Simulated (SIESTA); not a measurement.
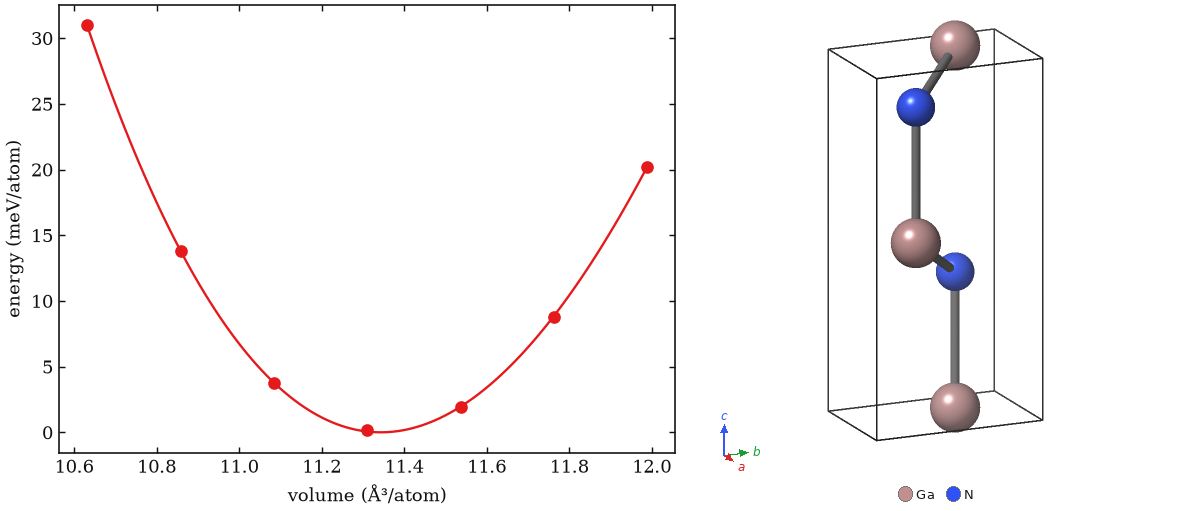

The figure shows the energy against volume for GaN, space group P6_3mc (No. 186). The conventional cell is drawn beside the plot.

Cell as given: a = 3.180 Å, b = 3.180 Å, c = 5.166 Å, α = 90.00°, β = 90.00°, γ = 120.00°; 4 atoms.

Computed with SIESTA 5.4.2: DFT in numerical atomic orbitals with pseudopotentials, no spin polarisation; energies at scaled volumes of the given cell, shape and fractions fixed, counted from the fit's minimum, third-order Birch-Murnaghan fit. Level: PBEsol with D3(BJ).

- k mesh: 10×10×5
- occupations: Fermi–Dirac
- smearing width: 0.05 eV
- potentials: PseudoDojo 0.4 standard, converted to PSML, two zetas on semicore shells
- program settings: basis DZP, mesh cutoff 800 Ry

Q: Give the fitted equation-of-state parameters.

A: A third-order Birch–Murnaghan fit gives V0 = 11.34 Å³/atom, B0 = 196 GPa and B′ = 4.8.

Note: shape and atomic fractions are frozen while scaling, which makes layered, chain and framework solids too stiff.

The computed values:

```
volume (Å³/atom)  energy (meV/atom)
           10.63              30.97
           10.86              13.78
           11.08               3.77
           11.31               0.15
           11.54               1.93
           11.76               8.79
           11.99              20.22
```

The PBEsol+D3(BJ) equation of state behind this (4 atoms in its input) took 13 min (wall time) on one thread of Intel Xeon 6975P-C (Granite Rapids). The host was shared with other jobs, which can slow a run.
